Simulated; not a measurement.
Run report: MnBe, geometry relaxation (part 1 of 2)

System: MnBe (Cmcm, 4 atoms in the cell).
Method: DFT r2SCAN, scalar-relativistic, plane waves, PAW, spin-polarised.

The structure was made by swapping elements on the sites of another compound; it need not be a known phase. It belongs to a series of runs on one base structure; here: B -> Be, Cr -> Mn on all its sites, cell and atoms relaxed. Figures and captions count atoms from 1; the log counts them from 0 in places.

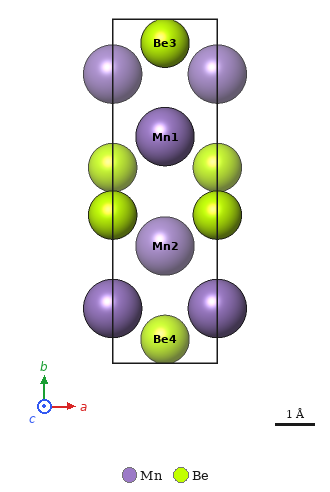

*The structure as given in the input (spheres-only view of the cell 2 times as large as that of the calculation, set on its symmetry axes, along the c axis; atoms are numbered from 1 in the order of the input). An atom can appear more than once, as a periodic image.*

Input:
```yaml
crystal:
  lattice:
    - [1.3513223761, -4.4377816802, 0.0]
    - [1.3513223761, 4.4377816802, 0.0]
    - [0.0, 0.0, 3.557191867]
  atoms:
    - { symbol: Mn, position: [0.8409092266, 0.1590907734, 0.75], spin: 3.36 }
    - { symbol: Mn, position: [0.1590907734, 0.8409092266, 0.25], spin: 3.36 }
    - { symbol: Be, position: [0.5691696591, 0.4308303409, 0.75], spin: -0.15 }
    - { symbol: Be, position: [0.4308303409, 0.5691696591, 0.25], spin: -0.15 }
basis:
  ecutwfc: 500
kpoints:
  mp_grid: { grid: [16, 16, 12] }
hamiltonian:
  xc: r2scan
scf:
  occupations: { method: gaussian, width: 0.1 }
output:
  forces: true
  stress: true
  eigenvalues: true
  populations: true
magnetization:
  spin_polarized: true
relax:
  adjacent_minimum: "off"
  f_tol: 0.01
  max_steps: 60
  cell: { stress_tol: 0.1 }
```

Hardware: 1 thread of Arm Neoverse V2, 24 GiB of memory available, shared host.

Run as:
```bash
dft run input.yaml --threads 1 --pin off --max-ram 2560MiB --backend cpu --events-out ev --progress --plain --runs-dir out
```

The program's output:
```
Engine: dft, aarch64-unknown-linux-gnu
Pseudopotentials: kind: paw
Pseudopotential: Mn, paw, valence charge 15, recommended cutoff 500 eV (meta_gga), Mn.paw
Pseudopotential: Be, paw, valence charge 2, recommended cutoff 500 eV (meta_gga), Be.paw
Functional definition: r2SCAN
  parameter k0 = 0.174
  parameter k1 = 0.065
  parameter a1 = 4.9479
  exchange = r2scan_x(k0 = k0, k1 = k1, a1 = a1)
  correlation = r2scan_c
Crystal: 4 atoms, lattice volume = 42.664 Å³
Basis set: ecut = 500 eV, 1081 PW (Γ), exchange–correlation on 144×144×108 points (64 copies of the dense FFT grid, shifted against one another)
Bands: 25, of which v1, the nominal top of the filled ones, is band 17 counted from 1 (16 counted from 0)
Symmetry: 8 space group operations
Space group: Cmcm (ITA 63), of the structure as read, at distance tolerance 3.5e-5 Å
Magnetic group: BNS 63.457 (UNI 555), of the structure as read, at distance tolerance 3.5e-5 Å
k-points: 511 of 3072
Non-local potential: Mn, projectors of the file, l = 0: 3, l = 1: 2, l = 2: 3, l = 3: 1
Non-local potential: Be, projectors of the file, l = 0: 2, l = 1: 2, l = 2: 1
PAW form: soft (Blöchl's): semilocal exchange-correlation on the pseudo side does not see the compensation charge
PAW frozen core: Mn, regenerated for the run's functional (the file was generated under x = pbe(κ = 0.804, μ = 0.2195149727645171), c = pbe(β = 0.06672455060314922))
PAW frozen core: Be, regenerated for the run's functional (the file was generated under x = pbe(κ = 0.804, μ = 0.2195149727645171), c = pbe(β = 0.06672455060314922))
PAW one-centre angular grid: Mn, 590 points (default); XC on 160 Gauss nodes
PAW one-centre angular grid: Be, 302 points (default); XC on 255 of its mesh's 2635 points in the sphere
Initial density: superposition of atomic densities (chi_scale 0.1, normalization cell)
Starting moments: Σ|m| = 7.02 μB on 4 of 4 sites
Initial wavefunctions: pseudopotential atomic-orbital guess
Functional: x = r2scan, c = r2scan; τ floored in thin density (d = 2e-4 eV/Å³)
SCF iter   1: F=—  HF=-7995.177707 eV  |F-HF|=—  |Δ(HF+E_count)|=         —  Δρ=5.19e-2 (↑5.19e-2 ↓4.21e-2)  dr2=3.97e0  dr2_τ=2.52e-2  dr2_m=5.70e-2  M=5.822 μB ∫|m|=6.401 μB  β_m=1.00  ethr=3.10e-3  ⟨swp⟩=5.1  Hψ=105849  notcnv=0
Mixer restart at iter 1: flushing history
preconditioner: auto → Kerker (q_TF=auto, 2.627 Å⁻¹)  [metal: Δε(μ)=0.002 eV  Ē_g=7.451 eV  σ=0.100 eV  W_gap=0.01  n_scr=12 (ndim 8)  ℏωp=24.1 eV  f_vac=0.000  D(μ)=2.56/eV (n_scr^D=26)]
spin=Collinear: Kerker preconditioning applied to the charge; magnetization (m = ρ↑ − ρ↓) channel mixes plain (no charge-response kernel on spin).
SCF iter   2: F=—  HF=-7994.102343 eV  |F-HF|=—  |Δ(HF+E_count)|=    1.08e0  Δρ=2.74e-2 (↑1.26e-2 ↓2.74e-2)  dr2=5.75e-1  dr2_τ=6.29e-3  dr2_m=9.39e-2  M=5.884 μB ∫|m|=6.722 μB  β_m=1.00  ethr=3.10e-3  ⟨swp⟩=3.0  Hψ=53332  notcnv=0  defer=1582  κ⁻¹=1.0e0(r=1)
SCF iter   3: F=—  HF=-7994.144983 eV  |F-HF|=—  |Δ(HF+E_count)|=   4.26e-2  Δρ=1.15e-2 (↑1.15e-2 ↓8.86e-3)  dr2=1.03e-1  dr2_τ=1.63e-3  dr2_m=2.30e-3  M=5.930 μB ∫|m|=6.888 μB  β_m=1.00  ethr=1.69e-3  ⟨swp⟩=2.0  Hψ=36468  notcnv=0  defer=1589  κ⁻¹=9.2e-2(r=2)
SCF iter   4: F=—  HF=-7994.430861 eV  |F-HF|=—  |Δ(HF+E_count)|=         —  Δρ=1.24e-2 (↑1.24e-2 ↓6.22e-3)  dr2=6.99e-2  dr2_τ=1.02e-3  dr2_m=9.62e-3  M=6.032 μB ∫|m|=7.007 μB  β_m=1.00  ethr=3.02e-4  ⟨swp⟩=2.7  Hψ=40248  notcnv=0  defer=1586
Mixer restart at iter 4: flushing history
SCF iter   5: F=—  HF=-7994.569784 eV  |F-HF|=—  |Δ(HF+E_count)|=   1.39e-1  Δρ=6.99e-3 (↑6.99e-3 ↓6.65e-3)  dr2=4.90e-2  dr2_τ=8.64e-4  dr2_m=5.81e-5  M=6.029 μB ∫|m|=7.023 μB  β_m=1.00  ethr=2.06e-4  ⟨swp⟩=2.6  Hψ=38264  notcnv=0  defer=1586  κ⁻¹=1.0e0(r=1)
SCF iter   6: F=—  HF=-7994.719140 eV  |F-HF|=—  |Δ(HF+E_count)|=   1.49e-1  Δρ=5.29e-3 (↑3.89e-3 ↓5.29e-3)  dr2=2.84e-2  dr2_τ=3.85e-4  dr2_m=3.15e-4  M=5.999 μB ∫|m|=7.013 μB  β_m=1.00  ethr=1.44e-4  ⟨swp⟩=2.5  Hψ=44006  notcnv=0  defer=1580  κ⁻¹=1.3e-1(r=2)
SCF iter   7: F=—  HF=-7994.798655 eV  |F-HF|=—  |Δ(HF+E_count)|=   7.95e-2  Δρ=2.20e-3 (↑1.87e-3 ↓2.20e-3)  dr2=1.13e-2  dr2_τ=3.10e-5  dr2_m=2.93e-5  M=5.941 μB ∫|m|=6.974 μB  β_m=1.00  ethr=8.36e-5  ⟨swp⟩=2.0  Hψ=50327  notcnv=0  defer=1586  κ⁻¹=1.1e-2(r=3)
SCF iter   8: F=—  HF=-7994.798280 eV  |F-HF|=—  |Δ(HF+E_count)|=   3.75e-4  Δρ=7.41e-4 (↑5.97e-4 ↓7.41e-4)  dr2=5.31e-4  dr2_τ=9.98e-6  dr2_m=5.20e-5  M=5.917 μB ∫|m|=6.943 μB  β_m=1.00  ethr=3.34e-5  ⟨swp⟩=2.1  Hψ=41770  notcnv=0  defer=1583  κ⁻¹=8.5e-4(r=4)
SCF iter   9: F=—  HF=-7994.798303 eV  |F-HF|=—  |Δ(HF+E_count)|=   2.31e-5  Δρ=4.40e-4 (↑3.71e-4 ↓4.40e-4)  dr2=3.00e-4  dr2_τ=2.37e-6  dr2_m=3.71e-6  M=5.924 μB ∫|m|=6.954 μB  β_m=1.00  ethr=1.56e-6  ⟨swp⟩=2.4  Hψ=38670  notcnv=0  defer=1583  κ⁻¹=3.8e-4(r=5)
SCF iter  10: F=—  HF=-7994.798226 eV  |F-HF|=—  |Δ(HF+E_count)|=   7.78e-5  Δρ=2.60e-4 (↑2.60e-4 ↓1.43e-4)  dr2=1.95e-5  dr2_τ=5.03e-7  dr2_m=1.21e-5  M=5.926 μB ∫|m|=6.959 μB  β_m=1.00  ethr=8.84e-7  ⟨swp⟩=2.0  Hψ=34818  notcnv=0  defer=1583  κ⁻¹=1.4e-4(r=6)
SCF iter  11: F=—  HF=-7994.798256 eV  |F-HF|=—  |Δ(HF+E_count)|=   3.06e-5  Δρ=5.90e-5 (↑5.03e-5 ↓5.90e-5)  dr2=1.09e-6  dr2_τ=5.24e-8  dr2_m=5.03e-7  M=5.925 μB ∫|m|=6.958 μB  β_m=1.00  ethr=5.73e-8  ⟨swp⟩=2.0  Hψ=42054  notcnv=0  defer=1583  κ⁻¹=9.0e-5(r=7)
SCF iter  12: F=—  HF=-7994.798264 eV  |F-HF|=—  |Δ(HF+E_count)|=   8.19e-6  Δρ=3.06e-5 (↑3.06e-5 ↓3.02e-5)  dr2=4.75e-7  dr2_τ=1.96e-8  dr2_m=8.91e-9  M=5.925 μB ∫|m|=6.957 μB  β_m=1.00  ethr=3.20e-9  ⟨swp⟩=2.0  Hψ=43188  notcnv=0  defer=1583  κ⁻¹=3.9e-6(r=8)
SCF iter  13: F=—  HF=-7994.798270 eV  |F-HF|=—  |Δ(HF+E_count)|=   5.95e-6  Δρ=1.32e-5 (↑1.32e-5 ↓1.06e-5)  dr2=7.21e-8  dr2_τ=2.01e-9  dr2_m=8.66e-9  M=5.925 μB ∫|m|=6.957 μB  β_m=1.00  ethr=1.40e-9  ⟨swp⟩=2.0  Hψ=43241  notcnv=0  defer=1583  κ⁻¹=1.1e-6(r=8)
SCF iter  14: F=—  HF=-7994.798271 eV  |F-HF|=—  |Δ(HF+E_count)|=   8.54e-7  Δρ=6.48e-6 (↑4.78e-6 ↓6.48e-6)  dr2=3.75e-8  dr2_τ=2.95e-10  dr2_m=1.77e-9  M=5.925 μB ∫|m|=6.957 μB  β_m=1.00  ethr=2.12e-10  ⟨swp⟩=2.0  Hψ=43201  notcnv=0  defer=1583  κ⁻¹=5.2e-7(r=8)
SCF iter  15: F=—  HF=-7994.798271 eV  |F-HF|=—  |Δ(HF+E_count)|=   1.65e-7  Δρ=3.54e-6 (↑2.73e-6 ↓3.54e-6)  dr2=9.62e-9  dr2_τ=1.30e-10  dr2_m=3.62e-10  M=5.925 μB ∫|m|=6.957 μB  β_m=1.00  ethr=1.10e-10  ⟨swp⟩=2.0  Hψ=34838  notcnv=0  defer=1583  κ⁻¹=1.2e-7(r=8)
SCF iter  16: F=-7994.798271 eV  HF=-7994.798271 eV  |F-HF|=6.49e-9  |Δ(HF+E_count)|=   1.36e-7  Δρ=3.51e-6 (↑2.27e-6 ↓3.51e-6)  dr2=1.49e-8  dr2_τ=6.02e-11  dr2_m=4.06e-10  M=5.925 μB ∫|m|=6.957 μB  ethr=2.83e-11  ⟨swp⟩=6.2  Hψ=103700  notcnv=0
SCF 1 converged in 16 iterations: F = -7994.798271 eV  dr2 = 1.49e-8
  greatest PAW one-centre occupation: 1.002 electrons in one spin orbital (limit 2), on the Mn atom at site 1 (counted from 0), in its partial waves of l = 1
relax step   1: F+E_penalty+E_count = -7994.79827146 eV  Δ(F+E_penalty+E_count) = +0.000e0 eV  max|allowed force component| = 2.490e-2 eV/Å  Δτ_max = 0.0000 Å  P = +0.449 GPa  Ω = 42.664 Å³  (16 SCF iters, dr2 threshold 1.00e-7 eV, accepted)
Crystal: 4 atoms, lattice volume = 42.768 Å³
Initial density: handed on by an earlier stage of this run
Starting moments: Σ|m| = 7.02 μB on 4 of 4 sites; this step starts from the density that it was given
Initial wavefunctions: those handed on with the density
iter 1 solved again at ethr=6.98e-7 eV; its pass at ethr=3.10e-3 eV (dr2=2.37e-4 eV) is discarded
SCF iter   1: F=—  HF=-7994.798409 eV  |F-HF|=—  |Δ(HF+E_count)|=         —  Δρ=1.07e-3 (↑1.07e-3 ↓3.00e-4)  dr2=2.73e-4  dr2_τ=5.22e-5  dr2_m=1.69e-4  M=5.937 μB ∫|m|=6.974 μB  β_m=1.00  ethr=6.98e-7  ⟨swp⟩=2.0  Hψ=122077  notcnv=0
preconditioner: auto → none  [metal: Δε(μ)=0.005 eV  Ē_g=7.320 eV  σ=0.100 eV  W_gap=0.03  n_scr=4 (ndim 8)  ℏωp=24.1 eV  f_vac=0.000  D(μ)=2.27/eV (n_scr^D=22)]
SCF iter   2: F=—  HF=-7994.798507 eV  |F-HF|=—  |Δ(HF+E_count)|=   9.86e-5  Δρ=3.27e-4 (↑3.27e-4 ↓1.58e-4)  dr2=1.03e-5  dr2_τ=7.04e-7  dr2_m=2.11e-5  M=5.936 μB ∫|m|=6.970 μB  β_m=1.00  ethr=6.98e-7  ⟨swp⟩=2.3  Hψ=43076  notcnv=0  κ⁻¹=1.0e0(r=1)
SCF iter   3: F=—  HF=-7994.798555 eV  |F-HF|=—  |Δ(HF+E_count)|=   4.79e-5  Δρ=6.05e-5 (↑5.88e-5 ↓6.05e-5)  dr2=2.91e-6  dr2_τ=4.93e-8  dr2_m=9.62e-8  M=5.937 μB ∫|m|=6.971 μB  β_m=1.00  ethr=3.03e-8  ⟨swp⟩=2.0  Hψ=42953  notcnv=0  κ⁻¹=1.1e-2(r=2)
SCF iter   4: F=—  HF=-7994.798567 eV  |F-HF|=—  |Δ(HF+E_count)|=   1.21e-5  Δρ=5.12e-5 (↑3.00e-5 ↓5.12e-5)  dr2=1.12e-6  dr2_τ=3.11e-8  dr2_m=2.34e-7  M=5.938 μB ∫|m|=6.972 μB  β_m=1.00  ethr=8.57e-9  ⟨swp⟩=2.4  Hψ=40610  notcnv=0  κ⁻¹=4.5e-4(r=3)
SCF iter   5: F=—  HF=-7994.798583 eV  |F-HF|=—  |Δ(HF+E_count)|=   1.59e-5  Δρ=2.17e-5 (↑1.57e-5 ↓2.17e-5)  dr2=6.43e-7  dr2_τ=1.58e-9  dr2_m=6.62e-9  M=5.939 μB ∫|m|=6.973 μB  β_m=1.00  ethr=3.28e-9  ⟨swp⟩=2.0  Hψ=43054  notcnv=0  κ⁻¹=6.1e-5(r=4)
SCF iter   6: F=—  HF=-7994.798587 eV  |F-HF|=—  |Δ(HF+E_count)|=   3.85e-6  Δρ=1.81e-5 (↑1.46e-5 ↓1.81e-5)  dr2=5.18e-7  dr2_τ=9.26e-10  dr2_m=2.75e-9  M=5.939 μB ∫|m|=6.973 μB  β_m=1.00  ethr=1.89e-9  ⟨swp⟩=1.6  Hψ=32040  notcnv=0  κ⁻¹=1.3e-5(r=5)
SCF iter   7: F=—  HF=-7994.798593 eV  |F-HF|=—  |Δ(HF+E_count)|=   6.18e-6  Δρ=1.30e-5 (↑6.67e-6 ↓1.30e-5)  dr2=1.91e-7  dr2_τ=4.04e-10  dr2_m=7.34e-9  M=5.940 μB ∫|m|=6.974 μB  β_m=1.00  ethr=1.52e-9  ⟨swp⟩=2.0  Hψ=43012  notcnv=0  κ⁻¹=4.1e-6(r=6)
SCF iter   8: F=—  HF=-7994.798596 eV  |F-HF|=—  |Δ(HF+E_count)|=   3.25e-6  Δρ=5.53e-6 (↑2.96e-6 ↓5.53e-6)  dr2=3.23e-8  dr2_τ=1.06e-10  dr2_m=1.71e-9  M=5.940 μB ∫|m|=6.974 μB  β_m=1.00  ethr=5.61e-10  ⟨swp⟩=2.0  Hψ=43162  notcnv=0  κ⁻¹=9.9e-7(r=7)
SCF iter   9: F=-7994.798597 eV  HF=-7994.798597 eV  |F-HF|=1.93e-8  |Δ(HF+E_count)|=   5.70e-7  Δρ=4.28e-6 (↑4.28e-6 ↓3.09e-6)  dr2=2.53e-8  dr2_τ=5.26e-11  dr2_m=1.95e-10  M=5.941 μB ∫|m|=6.974 μB  ethr=9.51e-11  ⟨swp⟩=2.0  Hψ=84908  notcnv=0
SCF 2 converged in 9 iterations: F = -7994.798597 eV  dr2 = 2.53e-8
relax step   2: F+E_penalty+E_count = -7994.79859699 eV  Δ(F+E_penalty+E_count) = -3.255e-4 eV  max|allowed force component| = 1.267e-2 eV/Å  Δτ_max = 0.0017 Å  P = +0.223 GPa  Ω = 42.768 Å³  energy of the carried Pulay correction = -4.389e-5 eV  (9 SCF iters, dr2 threshold 4.00e-7 eV, accepted)
Crystal: 4 atoms, lattice volume = 42.873 Å³
Basis set: ecut = 500 eV, 1089 PW (Γ), exchange–correlation on 144×144×108 points (64 copies of the dense FFT grid, shifted against one another)
iter 1 solved again at ethr=6.90e-7 eV; its pass at ethr=3.10e-3 eV (dr2=2.35e-4 eV) is discarded
SCF iter   1: F=—  HF=-7994.798442 eV  |F-HF|=—  |Δ(HF+E_count)|=         —  Δρ=1.06e-3 (↑1.06e-3 ↓2.91e-4)  dr2=2.72e-4  dr2_τ=6.13e-5  dr2_m=1.66e-4  M=5.953 μB ∫|m|=6.991 μB  β_m=1.00  ethr=6.90e-7  ⟨swp⟩=2.0  Hψ=121100  notcnv=0
preconditioner: auto → none  [metal: Δε(μ)=0.002 eV  Ē_g=7.312 eV  σ=0.100 eV  W_gap=0.01  n_scr=4 (ndim 8)  ℏωp=24.1 eV  f_vac=0.000  D(μ)=2.27/eV (n_scr^D=22)]
SCF iter   2: F=—  HF=-7994.798571 eV  |F-HF|=—  |Δ(HF+E_count)|=   1.29e-4  Δρ=3.38e-4 (↑3.38e-4 ↓1.57e-4)  dr2=1.01e-5  dr2_τ=6.78e-7  dr2_m=2.23e-5  M=5.952 μB ∫|m|=6.988 μB  β_m=1.00  ethr=6.90e-7  ⟨swp⟩=2.3  Hψ=43511  notcnv=0  κ⁻¹=1.0e0(r=1)
SCF iter   3: F=—  HF=-7994.798618 eV  |F-HF|=—  |Δ(HF+E_count)|=   4.66e-5  Δρ=5.96e-5 (↑5.96e-5 ↓5.81e-5)  dr2=2.55e-6  dr2_τ=4.35e-8  dr2_m=1.04e-7  M=5.953 μB ∫|m|=6.988 μB  β_m=1.00  ethr=2.97e-8  ⟨swp⟩=2.0  Hψ=42982  notcnv=0  κ⁻¹=1.1e-2(r=2)
SCF iter   4: F=—  HF=-7994.798629 eV  |F-HF|=—  |Δ(HF+E_count)|=   1.11e-5  Δρ=4.97e-5 (↑2.73e-5 ↓4.97e-5)  dr2=9.16e-7  dr2_τ=3.03e-8  dr2_m=2.06e-7  M=5.954 μB ∫|m|=6.989 μB  β_m=1.00  ethr=7.49e-9  ⟨swp⟩=2.5  Hψ=42452  notcnv=0  κ⁻¹=4.1e-4(r=3)
SCF iter   5: F=—  HF=-7994.798643 eV  |F-HF|=—  |Δ(HF+E_count)|=   1.41e-5  Δρ=2.23e-5 (↑1.47e-5 ↓2.23e-5)  dr2=5.80e-7  dr2_τ=1.97e-9  dr2_m=9.56e-9  M=5.955 μB ∫|m|=6.990 μB  β_m=1.00  ethr=2.69e-9  ⟨swp⟩=2.0  Hψ=43050  notcnv=0  κ⁻¹=5.9e-5(r=4)
SCF iter   6: F=—  HF=-7994.798647 eV  |F-HF|=—  |Δ(HF+E_count)|=   3.42e-6  Δρ=1.89e-5 (↑1.38e-5 ↓1.89e-5)  dr2=4.81e-7  dr2_τ=1.10e-9  dr2_m=4.67e-9  M=5.955 μB ∫|m|=6.990 μB  β_m=1.00  ethr=1.71e-9  ⟨swp⟩=1.5  Hψ=30489  notcnv=0  κ⁻¹=1.1e-5(r=5)
SCF iter   7: F=—  HF=-7994.798653 eV  |F-HF|=—  |Δ(HF+E_count)|=   6.19e-6  Δρ=1.33e-5 (↑6.89e-6 ↓1.33e-5)  dr2=1.97e-7  dr2_τ=4.36e-10  dr2_m=7.14e-9  M=5.955 μB ∫|m|=6.991 μB  β_m=1.00  ethr=1.41e-9  ⟨swp⟩=2.0  Hψ=43020  notcnv=0  κ⁻¹=3.3e-6(r=6)
SCF iter   8: F=—  HF=-7994.798656 eV  |F-HF|=—  |Δ(HF+E_count)|=   3.58e-6  Δρ=5.97e-6 (↑3.01e-6 ↓5.97e-6)  dr2=3.67e-8  dr2_τ=1.03e-10  dr2_m=1.96e-9  M=5.956 μB ∫|m|=6.991 μB  β_m=1.00  ethr=5.78e-10  ⟨swp⟩=2.0  Hψ=43159  notcnv=0  κ⁻¹=7.3e-7(r=7)
SCF iter   9: F=-7994.798657 eV  HF=-7994.798657 eV  |F-HF|=4.98e-8  |Δ(HF+E_count)|=   7.02e-7  Δρ=6.64e-6 (↑6.64e-6 ↓4.96e-6)  dr2=6.36e-8  dr2_τ=1.31e-10  dr2_m=3.80e-10  M=5.957 μB ∫|m|=6.991 μB  ethr=1.08e-10  ⟨swp⟩=2.0  Hψ=86957  notcnv=0
SCF 3 converged in 9 iterations: F = -7994.798657 eV  dr2 = 6.36e-8
relax step   3: F+E_penalty+E_count = -7994.79865694 eV  Δ(F+E_penalty+E_count) = -5.995e-5 eV  max|allowed force component| = 4.995e-3 eV/Å  Δτ_max = 0.0019 Å  P = -0.003 GPa  Ω = 42.873 Å³  energy of the carried Pulay correction = -8.865e-5 eV  (9 SCF iters, dr2 threshold 2.66e-7 eV, accepted)
Initial wavefunctions: pseudopotential atomic-orbital guess (no wavefunctions were taken with the density)
iter 1 solved again at ethr=3.19e-8 eV; its pass at ethr=3.10e-3 eV (dr2=1.09e-5 eV) is discarded
```

Timing: the r2SCAN cell relaxation behind this (4 atoms in its input) took 12 min of wall time on one thread of Arm Neoverse V2. The machine was shared, and the program was a development build.
